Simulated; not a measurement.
# The crystal structure of Ca₃GeO

Ca₃GeO, cubic, space group Pm3̄m (No. 221), with a = 4.670 Å. This is the relaxed structure, by PBEsol.

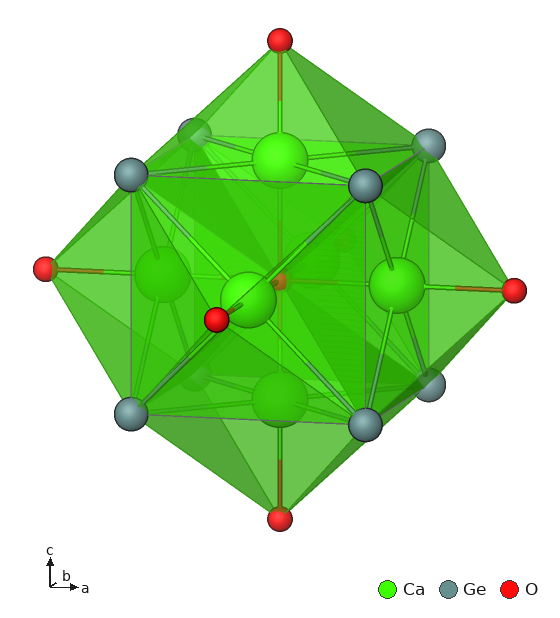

The Ca atoms sit inside the shaded polyhedra. The frame is the conventional cell. Atoms beyond the cell are drawn where they complete the neighbours of those inside.

Around each Ca lie four Ge and two O, at the corners of a distorted octahedron, two at 2.33 Å and four at 3.30 Å. Each Ge is bound to twelve Ca. Each O is bound to six Ca. The bonds link all atoms into one three-dimensional net.

The conventional cell holds 1 formula unit in 101.8 Å³, which makes a density of 3.41 g/cm³.

The run (cell relaxation, PBEsol, Ca3GeO, 5 atoms, k-mesh 8×8×8, cutoff 420 eV) took 3.1 s on 4 threads of Intel Xeon Platinum 8488C (Sapphire Rapids), shared host.
